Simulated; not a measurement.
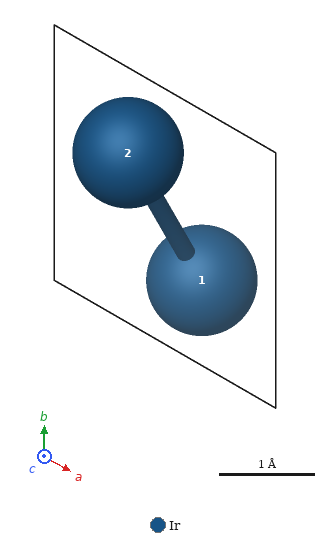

Fig. 1: The structure as given in the input (ball-and-stick view of the cell of the calculation, along the c axis; atoms are numbered from 1 in the order of the input). Near neighbours in the crystal (not all of them lie inside the picture): Ir has 12 Ir at 2.67 to 2.69 Å.

## Ir: geometry relaxation (part 1 of 2)

The run: geometry relaxation of Ir (P6₃/mmc, 2 atoms in the cell). Method and program: DFT PBE, scalar-relativistic, plane waves, PAW, no spin polarisation.

The structure was made by swapping elements on the sites of another compound; it need not be a known phase. It belongs to a series of runs on one base structure; here: Co -> Ir on all its sites, cell and atoms relaxed. Figures and captions count atoms from 1; the log counts them from 0 in places.

## Input
```yaml
crystal:
  lattice:
    - [2.688302948, 0.0, 0.0]
    - [-1.344151474, 2.3281386461, 0.0]
    - [0.0, 0.0, 4.3512425239]
  atoms:
    - { symbol: Ir, position: [0.6666666667, 0.3333333333, 0.2499980486] }
    - { symbol: Ir, position: [0.3333333333, 0.6666666667, 0.7500019514] }
basis:
  ecutwfc: 420
kpoints:
  mp_grid: { grid: [12, 12, 6] }
hamiltonian:
  xc: pbe
scf:
  occupations: { method: gaussian, width: 0.1 }
output:
  forces: true
  stress: true
  eigenvalues: true
relax:
  adjacent_minimum: "off"
  f_tol: 0.05
  max_steps: 60
  cell: { stress_tol: 0.5 }
```

Run as:
```bash
dft run input.yaml --threads 1 --pin off --max-ram 2560MiB --backend cpu --events-out ev --progress --plain --runs-dir out
```

## What the program printed
```
Warning: the atoms were moved onto the symmetric positions of the space group found under crystal.symmetry.tolerance 1.0e-5 (fractional; no operation is sought that the atoms, as they stand in a round, miss by more than twice it, and no atom is moved by as much as it), and the run uses the moved positions. Before a round's move an operation carried an atom to 1.70e-5 Å from where it should land, the largest such distance. Atom 0 (counting from 0) moved farthest, by 8.49e-6 Å; the longest move in fractions of the cell, of whichever atom, is 0.19 of the tolerance, in 1 round. To run the atoms as typed, lower crystal.symmetry.tolerance until the operations that they miss are no longer found, or set crystal.symmetry.detect: false (a key that needs symmetry detection or time reversal refuses this as the deck is read). The positions used, in the order of the run's atom list: position: [0.6666666666666666, 0.3333333333333333, 0.25]; position: [0.3333333333333333, 0.6666666666666666, 0.75]; The lattice was moved too: crystal.lattice keeps the space group found at crystal.symmetry.tolerance 1.0e-5 only nearly: the operation that it misses by the most changes a squared length by the fraction 4.72e-11. The run uses the lattice that is a stretch of the typed one, with no rotation, onto the one that keeps every operation to a double's rounding (on a very oblique basis the stretch itself rounds by more); the deck's lattice vector that moved farthest moved by 3.66e-11 Å. To run the lattice as typed, set crystal.symmetry.detect: false, as for the atoms. crystal.lattice made exact, in Å and degrees: [[2.688302948036606, 0.0, 0.0], [-1.344151474018303, 2.3281386460682985, 0.0], [0.0, 0.0, 4.3512425239]]. Pasted over the deck's crystal.lattice, beside positions in fractional coordinates, it runs the same cell (given as lengths and angles, that cell in the form's own orientation, a rigid turn of the misfit's size from the one run here, for which a checkpoint.post_process_only pass over this run's state can be refused: where this run relaxes nothing, give such a pass this deck's own crystal.lattice, as typed; behind a relaxation, as crystal.lattice, the state's own cell, identity.cell in its checkpoint.json), and a matrix so pasted ends this notice, except on a very skew basis of the lattice, where the rounding of the pasted numbers themselves can read as a misfit: the cell is then moved again, and that move is told again. The lattice as run is in this notice's lattice.as_run_ang field (Run.prep()["deck_notices"] in Python, the deck_notice line of an events file, deck_notices of dft run --dry-run=json, or deck_notices in record.json in the deck's checkpoint.write directory).
Engine: dft, x86_64-unknown-linux-gnu
Pseudopotentials: kind: paw
Pseudopotential: Ir, paw, valence charge 17, recommended cutoff 420 eV (normal), Ir.paw
Functional definition: PBE
  parameter kappa = 0.804
  parameter beta = 0.06672455060314922
  exchange = pbe_x(kappa = kappa, mu = beta*pi^2/3)
  correlation = pbe_c(beta = beta)
Crystal: 2 atoms, lattice volume = 27.233 Å³
Basis set: ecut = 420 eV, 549 PW (Γ), exchange–correlation on 36×36×60 points (8 copies of the dense FFT grid, shifted against one another)
Bands: 21, of which v1, the nominal top of the filled ones, is band 17 counted from 1 (16 counted from 0)
Symmetry: 24 space group operations
Space group: P63/mmc (ITA 194), of the structure as read, at distance tolerance 3.0e-5 Å
k-points: 76 of 864
Non-local potential: Ir, projectors of the file, l = 0: 3, l = 1: 2, l = 2: 2, l = 3: 1
PAW form: soft (Blöchl's): semilocal exchange-correlation on the pseudo side does not see the compensation charge
PAW one-centre angular grid: Ir, 590 points (default); XC on 64 Gauss nodes
Initial density: superposition of atomic densities (neutral atoms: chi_scale 0, normalization atom), corrected by the library's trained network
Initial wavefunctions: pseudopotential atomic-orbital guess
Functional: x = pbe(κ = 0.804, μ = 0.2195149727645171), c = pbe(β = 0.06672455060314922)
SCF iter   1: F=—  HF=-23870.324581 eV  |F-HF|=—  |Δ(HF+E_count)|=         —  Δρ=9.42e-3  dr2=6.42e-3  ethr=1.77e-3  ⟨swp⟩=4.7  Hψ=6303  notcnv=0
preconditioner: auto → none  [metal: Δε(μ)=0.022 eV  Ē_g=8.475 eV  σ=0.100 eV  W_gap=0.13  n_scr=8 (ndim 8)  ℏωp=30.2 eV  f_vac=0.000  D(μ)=2.42/eV (n_scr^D=34)  sad-step TF]
SCF iter   2: F=—  HF=-23870.328121 eV  |F-HF|=—  |Δ(HF+E_count)|=   3.54e-3  Δρ=5.46e-3  dr2=2.24e-3  ethr=1.89e-5  ⟨swp⟩=2.1  Hψ=2591  notcnv=0
SCF iter   3: F=—  HF=-23870.329677 eV  |F-HF|=—  |Δ(HF+E_count)|=   1.56e-3  Δρ=2.74e-4  dr2=7.31e-6  ethr=6.60e-6  ⟨swp⟩=2.0  Hψ=2219  notcnv=0
SCF iter   4: F=—  HF=-23870.329697 eV  |F-HF|=—  |Δ(HF+E_count)|=   1.91e-5  Δρ=4.94e-5  dr2=3.81e-7  ethr=2.15e-8  ⟨swp⟩=2.1  Hψ=2346  notcnv=0
iter 5 did not close the SCF: its close was put off for the readings that it lacked (scf_convergence_deferred on its scf_iter line)
SCF iter   5: F=-23870.329696 eV  HF=-23870.329697 eV  |F-HF|=6.14e-9  |Δ(HF+E_count)|=   9.34e-8  Δρ=9.03e-6  dr2=1.09e-8  ethr=1.12e-9  ⟨swp⟩=2.4  Hψ=2674  notcnv=0
SCF iter   6: F=-23870.329696 eV  HF=-23870.329696 eV  |F-HF|=5.46e-11  |Δ(HF+E_count)|=   3.55e-9  Δρ=1.74e-6  dr2=1.90e-10  ethr=3.22e-11  ⟨swp⟩=2.7  Hψ=5081  notcnv=0
SCF 1 converged in 6 iterations: F = -23870.329696 eV  dr2 = 1.90e-10
  greatest PAW one-centre occupation: 1.000 electrons in one spin orbital (limit 2), on the Ir atom at site 1 (counted from 0), in its partial waves of l = 0
relax step   1: F+E_penalty+E_count = -23870.32969650 eV  Δ(F+E_penalty+E_count) = +0.000e0 eV  max|allowed force component| = 1.480e-16 eV/Å  Δτ_max = 0.0000 Å  P = +27.398 GPa  Ω = 27.233 Å³  (6 SCF iters, dr2 threshold 1.00e-7 eV, accepted)
Crystal: 2 atoms, lattice volume = 30.944 Å³
Basis set: ecut = 420 eV, 603 PW (Γ), exchange–correlation on 36×36×60 points (8 copies of the dense FFT grid, shifted against one another)
Initial density: handed on by an earlier stage of this run
Initial wavefunctions: those handed on with the density
iter 1 solved again at ethr=2.16e-5 eV; its pass at ethr=3.10e-3 eV (dr2=7.33e-3 eV) is discarded
SCF iter   1: F=—  HF=-23870.374182 eV  |F-HF|=—  |Δ(HF+E_count)|=         —  Δρ=5.97e-3  dr2=7.47e-3  ethr=2.16e-5  ⟨swp⟩=1.9  Hψ=9178  notcnv=0
preconditioner: auto → Kerker (q_TF=auto, 2.771 Å⁻¹)  [metal: Δε(μ)=0.026 eV  Ē_g=7.227 eV  σ=0.100 eV  W_gap=0.14  n_scr=10 (ndim 8)  ℏωp=28.3 eV  f_vac=0.000  D(μ)=2.94/eV (n_scr^D=36)]
SCF iter   2: F=—  HF=-23870.373396 eV  |F-HF|=—  |Δ(HF+E_count)|=   7.86e-4  Δρ=3.45e-3  dr2=2.24e-3  ethr=2.16e-5  ⟨swp⟩=1.2  Hψ=1759  notcnv=0
SCF iter   3: F=—  HF=-23870.373211 eV  |F-HF|=—  |Δ(HF+E_count)|=   1.85e-4  Δρ=4.07e-4  dr2=2.99e-5  ethr=6.60e-6  ⟨swp⟩=2.1  Hψ=2225  notcnv=0
SCF iter   4: F=—  HF=-23870.373205 eV  |F-HF|=—  |Δ(HF+E_count)|=   6.26e-6  Δρ=7.92e-5  dr2=1.51e-6  ethr=8.81e-8  ⟨swp⟩=2.6  Hψ=2685  notcnv=0
iter 5 did not close the SCF: its close was put off for the readings that it lacked (scf_convergence_deferred on its scf_iter line)
SCF iter   5: F=-23870.373205 eV  HF=-23870.373205 eV  |F-HF|=1.55e-8  |Δ(HF+E_count)|=   2.30e-8  Δρ=1.33e-5  dr2=5.70e-8  ethr=4.44e-9  ⟨swp⟩=2.5  Hψ=2207  notcnv=0
SCF iter   6: F=-23870.373205 eV  HF=-23870.373205 eV  |F-HF|=9.86e-10  |Δ(HF+E_count)|=   7.89e-9  Δρ=3.23e-6  dr2=3.06e-9  ethr=1.68e-10  ⟨swp⟩=2.0  Hψ=4989  notcnv=0
SCF 2 converged in 6 iterations: F = -23870.373205 eV  dr2 = 3.06e-9
relax step   2: F+E_penalty+E_count = -23870.37320488 eV  Δ(F+E_penalty+E_count) = -4.351e-2 eV  max|allowed force component| = 1.527e-16 eV/Å  Δτ_max = 0.0000 Å  P = -17.875 GPa  Ω = 30.944 Å³  energy of the carried Pulay correction = -2.172e-3 eV  (6 SCF iters, dr2 threshold 2.00e-7 eV, accepted)
Crystal: 2 atoms, lattice volume = 29.365 Å³
Basis set: ecut = 420 eV, 573 PW (Γ), exchange–correlation on 36×36×60 points (8 copies of the dense FFT grid, shifted against one another)
iter 1 solved again at ethr=3.97e-6 eV; its pass at ethr=3.10e-3 eV (dr2=1.35e-3 eV) is discarded
SCF iter   1: F=—  HF=-23870.479983 eV  |F-HF|=—  |Δ(HF+E_count)|=         —  Δρ=2.51e-3  dr2=1.35e-3  ethr=3.97e-6  ⟨swp⟩=1.3  Hψ=8350  notcnv=0
preconditioner: auto → none  [metal: Δε(μ)=0.022 eV  Ē_g=7.722 eV  σ=0.100 eV  W_gap=0.13  n_scr=8 (ndim 8)  ℏωp=29.1 eV  f_vac=0.000  D(μ)=2.68/eV (n_scr^D=34)]
SCF iter   2: F=—  HF=-23870.479683 eV  |F-HF|=—  |Δ(HF+E_count)|=   3.00e-4  Δρ=9.66e-4  dr2=1.03e-4  ethr=3.97e-6  ⟨swp⟩=2.0  Hψ=2234  notcnv=0
SCF iter   3: F=—  HF=-23870.479707 eV  |F-HF|=—  |Δ(HF+E_count)|=   2.46e-5  Δρ=2.64e-4  dr2=6.74e-6  ethr=3.03e-7  ⟨swp⟩=1.1  Hψ=1647  notcnv=0
iter 4 did not close the SCF: its close was put off for the readings that it lacked (scf_convergence_deferred on its scf_iter line)
SCF iter   4: F=-23870.479710 eV  HF=-23870.479710 eV  |F-HF|=5.16e-9  |Δ(HF+E_count)|=   2.41e-6  Δρ=1.45e-5  dr2=1.82e-8  ethr=1.98e-8  ⟨swp⟩=2.3  Hψ=2258  notcnv=0
iter 5 did not close the SCF: its close was put off for the readings that it lacked (scf_convergence_deferred on its scf_iter line)
SCF iter   5: F=-23870.479710 eV  HF=-23870.479710 eV  |F-HF|=5.82e-11  |Δ(HF+E_count)|=   1.64e-8  Δρ=1.81e-6  dr2=2.78e-10  ethr=5.37e-11  ⟨swp⟩=2.6  Hψ=3005  notcnv=0
SCF iter   6: F=-23870.479710 eV  HF=-23870.479710 eV  |F-HF|=2.91e-11  |Δ(HF+E_count)|=  1.82e-11  Δρ=3.82e-7  dr2=2.29e-11  ethr=1.00e-12  ⟨swp⟩=1.0  Hψ=4741  notcnv=0
SCF 3 converged in 6 iterations: F = -23870.479710 eV  dr2 = 2.29e-11
relax step   3: F+E_penalty+E_count = -23870.47970978 eV  Δ(F+E_penalty+E_count) = -1.065e-1 eV  max|allowed force component| = 7.401e-17 eV/Å  Δτ_max = 0.0000 Å  P = -2.735 GPa  Ω = 29.365 Å³  energy of the carried Pulay correction = -1.284e-3 eV  (6 SCF iters, dr2 threshold 2.00e-7 eV, accepted)
Crystal: 2 atoms, lattice volume = 29.096 Å³
iter 1 solved again at ethr=7.28e-8 eV; its pass at ethr=3.10e-3 eV (dr2=2.48e-5 eV) is discarded
SCF iter   1: F=—  HF=-23870.481894 eV  |F-HF|=—  |Δ(HF+E_count)|=         —  Δρ=4.25e-4  dr2=3.55e-5  ethr=7.28e-8  ⟨swp⟩=3.6  Hψ=9332  notcnv=0
preconditioner: auto → none  [metal: Δε(μ)=0.026 eV  Ē_g=7.808 eV  σ=0.100 eV  W_gap=0.14  n_scr=8 (ndim 8)  ℏωp=29.2 eV  f_vac=0.000  D(μ)=2.62/eV (n_scr^D=34)]
SCF iter   2: F=—  HF=-23870.481897 eV  |F-HF|=—  |Δ(HF+E_count)|=   2.95e-6  Δρ=1.75e-4  dr2=3.14e-6  ethr=7.28e-8  ⟨swp⟩=2.0  Hψ=2254  notcnv=0
iter 3 did not close the SCF: its close was put off for the readings that it lacked (scf_convergence_deferred on its scf_iter line)
SCF iter   3: F=-23870.481898 eV  HF=-23870.481898 eV  |F-HF|=6.04e-8  |Δ(HF+E_count)|=   6.77e-7  Δρ=4.41e-5  dr2=1.96e-7  ethr=9.24e-9  ⟨swp⟩=1.0  Hψ=1596  notcnv=0
iter 4 did not close the SCF: its close was put off for the readings that it lacked (scf_convergence_deferred on its scf_iter line)
SCF iter   4: F=-23870.481898 eV  HF=-23870.481898 eV  |F-HF|=2.11e-10  |Δ(HF+E_count)|=   7.59e-8  Δρ=2.62e-6  dr2=5.32e-10  ethr=5.78e-10  ⟨swp⟩=2.4  Hψ=2216  notcnv=0
iter 5 did not close the SCF: its close was put off for the readings that it lacked (scf_convergence_deferred on its scf_iter line)
SCF iter   5: F=-23870.481898 eV  HF=-23870.481898 eV  |F-HF|=3.64e-12  |Δ(HF+E_count)|=  5.97e-10  Δρ=3.18e-7  dr2=8.10e-12  ethr=1.56e-12  ⟨swp⟩=2.6  Hψ=2923  notcnv=0
SCF iter   6: F=-23870.481898 eV  HF=-23870.481898 eV  |F-HF|=7.28e-12  |Δ(HF+E_count)|=  7.28e-12  Δρ=3.13e-8  dr2=1.15e-13  ethr=1.00e-12  ⟨swp⟩=1.0  Hψ=3496  notcnv=0
SCF 4 converged in 6 iterations: F = -23870.481898 eV  dr2 = 1.15e-13
```

Run time: a run of the PBE cell relaxation behind this (2 atoms in its input) needed 7 s on one thread of AMD EPYC 7R43 (Zen 3), with a peak memory of 0.36 GiB. The host was shared with other jobs. The program was a development build.
